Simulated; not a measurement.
# Si: phonon dispersion

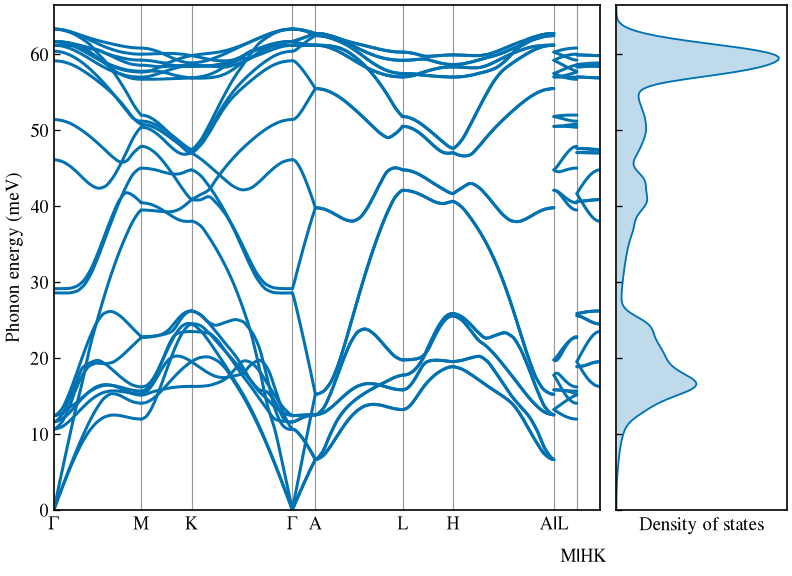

Si in the hexagonal space group P6₃/mmc, a = 3.805 Å and c = 12.501 Å. Frequencies computed with LDA by linear response on a 3 × 3 × 1 mesh of wavevectors (a plane-wave cutoff of 435 eV and 9 × 9 × 4 k-points). The density of states beside it is slightly smoothed.

The slopes of the acoustic branches next to Γ give speeds of sound towards M of 4.8 km/s for the two transverse waves and 8.6 km/s for the longitudinal one. Along Γ–A, for example, the two lowest branches coincide: they are the transverse acoustic pair, which reaches 6.6 meV at A. At 300 K the thermal energy kT corresponds to 25.9 meV; the harmonic heat capacity then reaches 80 % of the classical 3R per mole of atoms.

Si normally takes another structure (Fd3̄m). Along one cell axis the force constants reach over a single cell, so the dispersion in that direction is only rough.

Cost of the run (DFPT phonons, LDA, Si, 8 atoms, k-mesh 9×9×4, cutoff 435.4 eV, q-mesh 3×3×1): 3.4 min of wall time on 4 threads of Arm Neoverse V2, shared host.
